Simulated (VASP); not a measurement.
# MnAs: accuracy against cost in the precision settings and smearing, part 4 of 4

A convergence test on MnAs: the precision settings and smearing. The atoms are off their equilibrium sites, so that forces can be compared too. The series runs use r2SCAN. The atoms of the start are displaced at random from the sites of a P6_3/mmc cell.

VASP 6.6.1; r2SCAN, spin-polarised from a ferromagnetic start; plane waves and PAW (Mn_pv, As).

Still holding for the runs below: The magnetic state follows from one typed start and may not be the lowest. The k-mesh is coarse for a metal.

So far. Step 16 (Smearing: ISMEAR = 2, SIGMA = 0.01): Against the first of the series the energy at zero width moves by +0.01 meV an atom and the pressure by -0.01 GPa, after 19 cycles in 2.5 min. The entropy term T·S comes to 0.00 meV an atom in size.

The database entry behind the starting cell differs from later determinations by our own check (0.1 to 0.3 % short, probably kX units), so it need not match the best structure at ambient conditions.

## (17) Smearing: ISMEAR = 2, SIGMA = 0.05

File INCAR:

```
SYSTEM = MnAs
PREC = Accurate
ENCUT = 400
EDIFF = 1E-06
NELM = 100
ISMEAR = 2
SIGMA = 0.05
LREAL = .FALSE.
ALGO = Normal
METAGGA = R2SCAN
LASPH = .TRUE.
NBANDS = 31
ISPIN = 2
MAGMOM = 4 4 0 0
LMAXMIX = 4
LORBIT = 11
LWAVE = .FALSE.
LCHARG = .FALSE.
KPAR = 4
ISIF = 2
```

File POSCAR:

```
MnAs
1.0
    3.7100000000      0.0000000000      0.0000000000
   -1.8550000000      3.2129542480      0.0000000000
    0.0000000000      0.0000000000      5.6910000000
Mn As
2 2
Direct
   -0.0158880000     -0.0068890000      0.0043680000
   -0.0017710000      0.0011670000      0.4881950000
    0.3282850000      0.6624690000      0.2497570000
    0.6722340000      0.3383770000      0.7462510000
```

File KPOINTS:

```
Automatic mesh
0
Gamma
8 8 5
0 0 0
```

Potentials, in the order of the species: Mn_pv and As (PBE family, release 64).

The run is started by

```
$ mpirun -np 4 vasp_std
```

The log of the run:

```text
[... set-up lines as in an earlier step ...]
 entering main loop
       N       E                     dE             d eps       ncg     rms          rms(c)
DAV:   1     0.283770692103E+03    0.28377E+03   -0.17239E+04 20736   0.110E+03
DAV:   2    -0.506420146654E+02   -0.33441E+03   -0.31777E+03 20634   0.341E+02
DAV:   3    -0.687609505223E+02   -0.18119E+02   -0.17831E+02 23792   0.891E+01
DAV:   4    -0.690301236272E+02   -0.26917E+00   -0.26895E+00 21545   0.109E+01
[...]
DAV:  17    -0.608230418306E+02    0.39670E-05   -0.52240E-07 10751   0.947E-03    0.158E-03
DAV:  18    -0.608230440752E+02   -0.22446E-05   -0.13213E-07 10695   0.356E-03    0.585E-04
DAV:  19    -0.608230442000E+02   -0.12484E-06   -0.22159E-08 10450   0.123E-03
   1 F= -.60823044E+02 E0= -.60822970E+02  d E =-.295763E-03  mag=     7.2114
```

Wall time 2.4 min (4 MPI ranks of Intel Xeon 6975P-C (Granite Rapids), shared host); peak memory 1.7 GiB.

From OUTCAR (step 17):

```text
  Total        0.6750240      0.9140700      0.4675875     -0.0467726     -0.0334677     -0.0432500
  in kB       15.9427331     21.5885266     11.0434916     -1.1046775     -0.7904418     -1.0214793
  external PRESSURE =      16.1915838 kB  Pullay stress =       0.0000000 kB

 POSITION                                       TOTAL-FORCE (eV/Angst)
 -----------------------------------------------------------------------------------
      1.80883      3.19082      0.02486         0.287542      0.130992     -0.613179
      3.70126      0.00375      2.77832         0.067025     -0.013028      0.758572
     -0.01094      2.12848      1.42137        -0.119425      0.046156     -0.132146
      1.86630      1.08719      4.24691        -0.235143     -0.164120     -0.013247
 -----------------------------------------------------------------------------------
    total drift:                                0.002699     -0.000313      0.035334

  FREE ENERGIE OF THE ION-ELECTRON SYSTEM (eV)
  ---------------------------------------------------
  free  energy   TOTEN  =       -60.8230442000 eV

  energy  without entropy=      -60.8227484373  energy(sigma->0) =      -60.82297026

 magnetization (x)
# of ion       s       p       d       tot
------------------------------------------
    1        0.043   0.034   3.653   3.729
    2        0.042   0.035   3.623   3.701
    3        0.017  -0.188   0.010  -0.160
    4        0.020  -0.200   0.008  -0.172
--------------------------------------------------
tot          0.122  -0.319   7.295   7.099

[... 2 parts as in an earlier step ...]

[... 1 further part left out ...]
[key lines of the parts left out:]
E-fermi :   6.8776
```

Against the run before the energy at zero width moves by -0.02 meV an atom and the pressure by +0.02 GPa, after 19 cycles in 2.4 min. The entropy term T·S comes to 0.07 meV an atom in size.

## (18) Smearing: ISMEAR = 2, SIGMA = 0.1

INCAR, as its differences from that of step 17:

```diff
@@ -6,3 +6,3 @@
 ISMEAR = 2
-SIGMA = 0.05
+SIGMA = 0.1
 LREAL = .FALSE.
```

POSCAR is that of step 17.

KPOINTS is that of step 17.

The run is started by

```
$ mpirun -np 4 vasp_std
```

The log of the run:

```text
[... set-up lines as in an earlier step ...]
 entering main loop
       N       E                     dE             d eps       ncg     rms          rms(c)
DAV:   1     0.283770813371E+03    0.28377E+03   -0.17239E+04 20736   0.110E+03
DAV:   2    -0.506418630923E+02   -0.33441E+03   -0.31777E+03 20634   0.341E+02
DAV:   3    -0.687613687654E+02   -0.18120E+02   -0.17831E+02 23792   0.891E+01
DAV:   4    -0.690305209392E+02   -0.26915E+00   -0.26891E+00 21545   0.109E+01
[...]
DAV:  17    -0.608232828797E+02    0.36815E-05   -0.31079E-07 10807   0.475E-03    0.155E-03
DAV:  18    -0.608232859093E+02   -0.30297E-05   -0.10149E-07 10681   0.292E-03    0.647E-04
DAV:  19    -0.608232860815E+02   -0.17217E-06   -0.20250E-08 10457   0.123E-03
   1 F= -.60823286E+02 E0= -.60823140E+02  d E =-.583860E-03  mag=     7.2130
```

Run time: 2.3 min. Hardware: 4 MPI ranks; peak memory 1.7 GiB; 9.3 min of CPU time.

Parts of OUTCAR (step 18):

```text
  Total        0.6610641      0.9080865      0.4888468     -0.0508746     -0.0343719     -0.0447607
  in kB       15.6130284     21.4472071     11.5455956     -1.2015579     -0.8117965     -1.0571582
  external PRESSURE =      16.2019437 kB  Pullay stress =       0.0000000 kB

 POSITION                                       TOTAL-FORCE (eV/Angst)
 -----------------------------------------------------------------------------------
      1.80883      3.19082      0.02486         0.288043      0.131109     -0.611671
      3.70126      0.00375      2.77832         0.067241     -0.013241      0.757929
     -0.01094      2.12848      1.42137        -0.121660      0.044882     -0.133211
      1.86630      1.08719      4.24691        -0.233625     -0.162750     -0.013047
 -----------------------------------------------------------------------------------
    total drift:                                0.002815     -0.000424      0.035343

  FREE ENERGIE OF THE ION-ELECTRON SYSTEM (eV)
  ---------------------------------------------------
  free  energy   TOTEN  =       -60.8232860815 eV

  energy  without entropy=      -60.8227022216  energy(sigma->0) =      -60.82314012

 magnetization (x)
# of ion       s       p       d       tot
------------------------------------------
    1        0.043   0.034   3.654   3.730
    2        0.042   0.035   3.624   3.701
    3        0.017  -0.188   0.010  -0.160
    4        0.020  -0.199   0.008  -0.171
--------------------------------------------------
tot          0.122  -0.318   7.296   7.100

[... 2 parts as in an earlier step ...]

[... 1 further part left out ...]
[key lines of the parts left out:]
E-fermi :   6.8819
```

Against the run before the energy at zero width moves by -0.04 meV an atom while the pressure stays within 0.01 GPa, after 19 cycles in 2.3 min. The entropy term T·S comes to 0.15 meV an atom in size.

## (19) Smearing: ISMEAR = 2, SIGMA = 0.2

INCAR, as its differences from that of step 18:

```diff
@@ -6,3 +6,3 @@
 ISMEAR = 2
-SIGMA = 0.1
+SIGMA = 0.2
 LREAL = .FALSE.
```

POSCAR is that of step 18.

KPOINTS is that of step 18.

The run is started by

```
$ mpirun -np 4 vasp_std
```

The log of the run:

```text
[... set-up lines as in an earlier step ...]
 entering main loop
       N       E                     dE             d eps       ncg     rms          rms(c)
DAV:   1     0.283771183410E+03    0.28377E+03   -0.17239E+04 20736   0.110E+03
DAV:   2    -0.506417614125E+02   -0.33441E+03   -0.31779E+03 20634   0.341E+02
DAV:   3    -0.687620860581E+02   -0.18120E+02   -0.17832E+02 23792   0.891E+01
DAV:   4    -0.690312493738E+02   -0.26916E+00   -0.26893E+00 21545   0.109E+01
[...]
DAV:  17    -0.608236071389E+02    0.13840E-05   -0.68268E-07 11206   0.573E-03    0.198E-03
DAV:  18    -0.608236093253E+02   -0.21863E-05   -0.15146E-07 10702   0.313E-03    0.685E-04
DAV:  19    -0.608236090472E+02    0.27807E-06   -0.22704E-08 10464   0.114E-03
   1 F= -.60823609E+02 E0= -.60823739E+02  d E =0.519902E-03  mag=     7.2129
```

Elapsed: 2.4 min, on 4 MPI ranks; peak memory 1.7 GiB.

Parts of OUTCAR (step 19):

```text
  Total        0.6602376      0.9026998      0.4589412     -0.0458850     -0.0343749     -0.0452520
  in kB       15.5935073     21.3199850     10.8392831     -1.0837132     -0.8118676     -1.0687621
  external PRESSURE =      15.9175918 kB  Pullay stress =       0.0000000 kB

 POSITION                                       TOTAL-FORCE (eV/Angst)
 -----------------------------------------------------------------------------------
      1.80883      3.19082      0.02486         0.288964      0.131445     -0.610606
      3.70126      0.00375      2.77832         0.067892     -0.013114      0.757552
     -0.01094      2.12848      1.42137        -0.121622      0.043941     -0.134101
      1.86630      1.08719      4.24691        -0.235233     -0.162272     -0.012846
 -----------------------------------------------------------------------------------
    total drift:                                0.002844     -0.000478      0.035355

  FREE ENERGIE OF THE ION-ELECTRON SYSTEM (eV)
  ---------------------------------------------------
  free  energy   TOTEN  =       -60.8236090472 eV

  energy  without entropy=      -60.8241289489  energy(sigma->0) =      -60.82373902

 magnetization (x)
# of ion       s       p       d       tot
------------------------------------------
    1        0.042   0.034   3.653   3.729
    2        0.042   0.035   3.623   3.701
    3        0.017  -0.187   0.010  -0.159
    4        0.020  -0.199   0.008  -0.171
--------------------------------------------------
tot          0.122  -0.317   7.295   7.100

[... 2 parts as in an earlier step ...]

[... 1 further part left out ...]
[key lines of the parts left out:]
E-fermi :   6.8944
```

Against the run before the energy at zero width moves by -0.15 meV an atom and the pressure by -0.03 GPa, after 19 cycles in 2.4 min. The entropy term T·S comes to 0.13 meV an atom in size.

## (20) Smearing: ISMEAR = 2, SIGMA = 0.5

INCAR, as its differences from that of step 19:

```diff
@@ -6,3 +6,3 @@
 ISMEAR = 2
-SIGMA = 0.2
+SIGMA = 0.5
 LREAL = .FALSE.
```

POSCAR is that of step 19.

KPOINTS is that of step 19.

The run is started by

```
$ mpirun -np 4 vasp_std
```

The log of the run:

```text
[... set-up lines as in an earlier step ...]
 entering main loop
       N       E                     dE             d eps       ncg     rms          rms(c)
DAV:   1     0.283770174047E+03    0.28377E+03   -0.17239E+04 20736   0.110E+03
DAV:   2    -0.506408569793E+02   -0.33441E+03   -0.31778E+03 20634   0.341E+02
DAV:   3    -0.687642664574E+02   -0.18123E+02   -0.17829E+02 23792   0.891E+01
DAV:   4    -0.690336245295E+02   -0.26936E+00   -0.26912E+00 21545   0.110E+01
[...]
DAV:  17    -0.608194901736E+02   -0.20832E-05   -0.81615E-07 11696   0.666E-03    0.216E-03
DAV:  18    -0.608194922249E+02   -0.20513E-05   -0.25113E-07 10618   0.346E-03    0.101E-03
DAV:  19    -0.608194913803E+02    0.84462E-06   -0.26565E-08 10555   0.118E-03
   1 F= -.60819491E+02 E0= -.60821596E+02  d E =0.841850E-02  mag=     7.2318
```

Wall time 2.5 min (4 MPI ranks); peak memory 1.7 GiB; 9.9 min of CPU time.

From OUTCAR (step 20):

```text
  Total        0.7177528      0.9520052      0.5616221     -0.0420232     -0.0347770     -0.0453908
  in kB       16.9519017     22.4844819     13.2644041     -0.9925053     -0.8213636     -1.0720399
  external PRESSURE =      17.5669293 kB  Pullay stress =       0.0000000 kB

 POSITION                                       TOTAL-FORCE (eV/Angst)
 -----------------------------------------------------------------------------------
      1.80883      3.19082      0.02486         0.285473      0.130116     -0.604745
      3.70126      0.00375      2.77832         0.065421     -0.014359      0.751987
     -0.01094      2.12848      1.42137        -0.119027      0.044134     -0.130496
      1.86630      1.08719      4.24691        -0.231868     -0.159892     -0.016746
 -----------------------------------------------------------------------------------
    total drift:                                0.003271     -0.000641      0.035401

  FREE ENERGIE OF THE ION-ELECTRON SYSTEM (eV)
  ---------------------------------------------------
  free  energy   TOTEN  =       -60.8194913803 eV

  energy  without entropy=      -60.8279098763  energy(sigma->0) =      -60.82159600

 magnetization (x)
# of ion       s       p       d       tot
------------------------------------------
    1        0.042   0.034   3.660   3.736
    2        0.042   0.035   3.630   3.707
    3        0.018  -0.187   0.010  -0.159
    4        0.021  -0.199   0.008  -0.170
--------------------------------------------------
tot          0.123  -0.317   7.308   7.115

[... 2 parts as in an earlier step ...]

[... 1 further part left out ...]
[key lines of the parts left out:]
E-fermi :   6.9072
```

Against the run before the energy at zero width moves by +0.54 meV an atom and the pressure by +0.16 GPa, after 19 cycles in 2.5 min. The entropy term T·S comes to 2.10 meV an atom in size.

## (21) Smearing: ISMEAR = -5

INCAR, as its differences from that of step 20:

```diff
@@ -5,4 +5,4 @@
 NELM = 100
-ISMEAR = 2
-SIGMA = 0.5
+ISMEAR = -5
+SIGMA = 0.05
 LREAL = .FALSE.
```

POSCAR is that of step 20.

KPOINTS is that of step 20.

The run is started by

```
$ mpirun -np 4 vasp_std
```

The log of the run:

```text
[... set-up lines as in an earlier step ...]
 entering main loop
       N       E                     dE             d eps       ncg     rms          rms(c)
DAV:   1     0.283768362738E+03    0.28377E+03   -0.17239E+04 20736   0.110E+03
DAV:   2    -0.506415825639E+02   -0.33441E+03   -0.31787E+03 20634   0.341E+02
DAV:   3    -0.687660140020E+02   -0.18124E+02   -0.17834E+02 23792   0.891E+01
DAV:   4    -0.690354465130E+02   -0.26943E+00   -0.26895E+00 21545   0.109E+01
[...]
DAV:  17    -0.608174954800E+02    0.65302E-05   -0.78695E-07 11108   0.746E-03    0.189E-03
DAV:  18    -0.608174989615E+02   -0.34815E-05   -0.20335E-07 10730   0.472E-03    0.970E-04
DAV:  19    -0.608174990620E+02   -0.10055E-06   -0.27764E-08 10527   0.145E-03
   1 F= -.60817499E+02 E0= -.60817499E+02  d E =0.000000E+00  mag=     7.2627
 -----------------------------------------------------------------------------
|                                                                             |
|           W    W    AA    RRRRR   N    N  II  N    N   GGGG   !!!           |
|           W    W   A  A   R    R  NN   N  II  NN   N  G    G  !!!           |
|           W    W  A    A  R    R  N N  N  II  N N  N  G       !!!           |
|           W WW W  AAAAAA  RRRRR   N  N N  II  N  N N  G  GGG   !            |
|           WW  WW  A    A  R   R   N   NN  II  N   NN  G    G                |
|           W    W  A    A  R    R  N    N  II  N    N   GGGG   !!!           |
|                                                                             |
|     Tetrahedron method does not include variations of the Fermi             |
|     occupations, so forces and stress will be inaccurate. We suggest        |
|     using a different smearing scheme ISMEAR = 1 or 2 for metals in         |
|     relaxations.                                                            |
|                                                                             |
 -----------------------------------------------------------------------------
```

The job ended after 2.5 min (4 MPI ranks; peak memory 1.8 GiB; 9.8 min of CPU time).

From OUTCAR (step 21):

```text
  Total        0.8379742      1.0705915      0.6463979     -0.0374969     -0.0355625     -0.0431802
  in kB       19.7912932     25.2852550     15.2666402     -0.8856036     -0.8399152     -1.0198306
  external PRESSURE =      20.1143961 kB  Pullay stress =       0.0000000 kB

 POSITION                                       TOTAL-FORCE (eV/Angst)
 -----------------------------------------------------------------------------------
      1.80883      3.19082      0.02486         0.279757      0.128043     -0.608771
      3.70126      0.00375      2.77832         0.061885     -0.016080      0.752042
     -0.01094      2.12848      1.42137        -0.116761      0.042536     -0.125136
      1.86630      1.08719      4.24691        -0.224882     -0.154499     -0.018135
 -----------------------------------------------------------------------------------
    total drift:                                0.003308     -0.000661      0.035255

  FREE ENERGIE OF THE ION-ELECTRON SYSTEM (eV)
  ---------------------------------------------------
  free  energy   TOTEN  =       -60.8174990620 eV

  energy  without entropy=      -60.8174990620  energy(sigma->0) =      -60.81749906

 magnetization (x)
# of ion       s       p       d       tot
------------------------------------------
    1        0.042   0.034   3.668   3.745
    2        0.042   0.036   3.638   3.717
    3        0.018  -0.184   0.011  -0.155
    4        0.022  -0.198   0.009  -0.167
--------------------------------------------------
tot          0.125  -0.311   7.325   7.139

[... 2 parts as in an earlier step ...]

[... 1 further part left out ...]
[key lines of the parts left out:]
E-fermi :   6.9005
```

With tetrahedra the forces and stress of a metal are not exact derivatives of the energy.

Against the first of the series the energy at zero width moves by +1.36 meV an atom and the pressure by +0.40 GPa, after 19 cycles in 2.5 min.

## (22) The smearing series as a table

This step: convergence of r2SCAN results with the smearing; plane waves and PAW (VASP 6.6.1).

This step runs nothing: it gathers the runs above.

One cell and one 8×8×5 mesh. Free energy against width, by row:

```
Fermi-Dirac width σ (eV)  free energy less that at the narrowest width (meV/atom)
                    0.01                                                        0
                    0.05                                                    -1.42
                     0.1                                                    -5.89
                     0.2                                                    -26.1
                     0.5                                                   -198.6
```

Differences are taken from the run with ISMEAR = -1, SIGMA = 0.01. Results of the series, by row:

```
                  setting     status  energy less the reference (meV/atom)  pressure (GPa)  largest force difference (meV/Å)  moment (μB)  SCF cycles  wall time (s)
ISMEAR = -1, SIGMA = 0.01  converged                                     0           1.607                                 0         7.21          19            147
ISMEAR = -1, SIGMA = 0.05  converged                               -0.1064           1.627                             6.182        7.213          17            138
 ISMEAR = -1, SIGMA = 0.1  converged                                0.2595            1.65                             14.99        7.209          19            147
 ISMEAR = -1, SIGMA = 0.2  converged                                 2.041           1.448                             38.29         7.15          19            147
 ISMEAR = -1, SIGMA = 0.5  converged                                 31.94          0.1357                             110.4        6.679          18            137
 ISMEAR = 2, SIGMA = 0.01  converged                                 0.011           1.595                             2.748        7.206          19            153
 ISMEAR = 2, SIGMA = 0.05  converged                             -0.004137           1.619                             0.395        7.211          19            145
  ISMEAR = 2, SIGMA = 0.1  converged                               -0.0466            1.62                             2.213        7.213          19            140
  ISMEAR = 2, SIGMA = 0.2  converged                               -0.1963           1.592                             2.181        7.213          19            143
  ISMEAR = 2, SIGMA = 0.5  converged                                0.3394           1.757                             8.042        7.232          19            152
              ISMEAR = -5  converged                                 1.364           2.011                             10.24        7.263          19            151
```

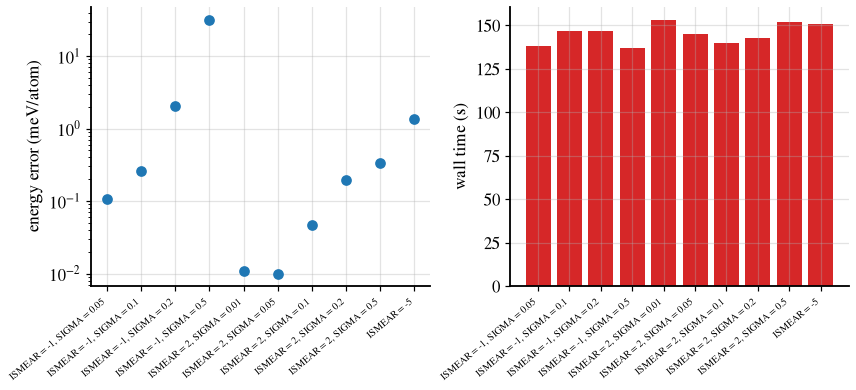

The energy error in size, against the reference run (errors under 0.01 are drawn at 0.01), and the wall time by setting.

## (23) Results

```yaml
spread_of_the_pressure_over_the_precision_settings: 0.431 GPa
spread_of_the_energy_over_the_precision_settings: 19.4 meV/atom
spread_of_the_pressure_over_the_smearing: 1.88 GPa
spread_of_the_energy_over_the_smearing: 32.1 meV/atom
```

Among the precision settings, LASPH = .FALSE. moves the energy most against PREC = Accurate (+12.7 meV an atom), and LASPH = .FALSE. the pressure (+0.38 GPa). The fastest converged run is PREC = Low, at 95 s against 2.3 min; on a shared host such times are rough. LREAL = Auto is slower here: projection in real space pays only in large cells. The usual rule keeps the entropy term T·S under 1 meV an atom, which holds up to a width of 0.01 eV for Fermi-Dirac and 0.2 eV for second-order Methfessel-Paxton. That rule is made for Methfessel-Paxton; with the other schemes the zero-width estimate is the energy to use. Farthest in energy from the narrowest smearing lies ISMEAR = -1, SIGMA = 0.5 (+31.9 meV an atom, -1.47 GPa, 110.4 meV/Å in forces). On a fixed mesh a narrow width is not the exact answer for a metal: it samples the Fermi surface more noisily.

[Lines on the potential files, build, host, timing and source positions are cut from VASP's logs without a mark.]

[Logs are printed without paths, hosts, clocks, repeated set-up lines and the standing remarks that a program may print on its own settings, such as how far it seeks lower states.]

[Hosts, paths, dates, database ids (printed as entryN), source tags and the programs' standing remarks are cut or masked in the printed files.]

[A measured line is paired with the nearest computed mode of its activity, which favours agreement.]

[In band tables of VASP the shares of atoms and orbitals are scaled to a sum of 1 inside the atoms' spheres.]
